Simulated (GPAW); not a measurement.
# Electron bands of HfSeS

HfSeS in the trigonal space group P3m1, a = 3.702 Å and c = 6.283 Å. The bands below were computed with LDA in GPAW (a plane-wave cutoff of 450 eV). Dots are the computed points. Zero is the top of the valence band.

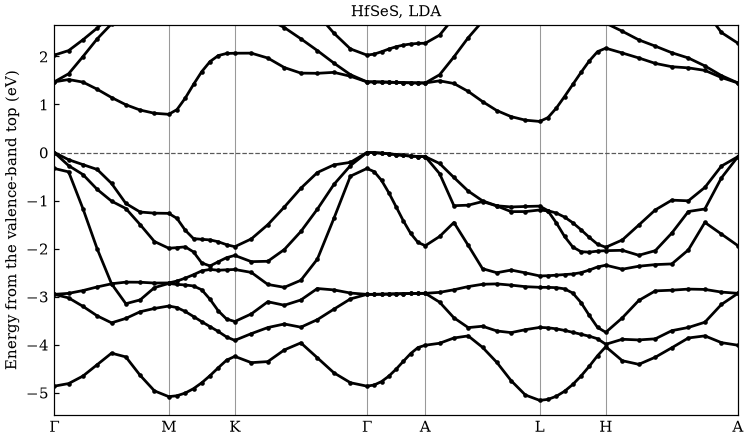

## Read from the plot

1. Where on the path does the valence band peak?
2. Where is the bottom of the conduction band?
3. Is the gap on this path direct, and how large is it?

## Answers

1. At Γ.
2. At L.
3. Indirect, 0.65 eV; the smallest vertical gap is 1.47 eV.

Spin–orbit coupling is left out; with Hf in the crystal it would split and shift some of these bands, gaps included. The run says nothing on whether this crystal structure is the stable one.

Measured cost of this study's runs, whether or not they are used above (GPAW, LDA, HfSeS, 3 atoms, cutoff 450 eV), all on 4 MPI ranks of Intel Xeon 6975P-C (Granite Rapids), shared host:

| run | k-mesh | wall time |
| --- | --- | --- |
| SCF | 6×6×4 | 6.5 s |
| bands | – | 11 s |

Each time is that of one step. Some steps read the files of earlier runs, which need not all be listed here.
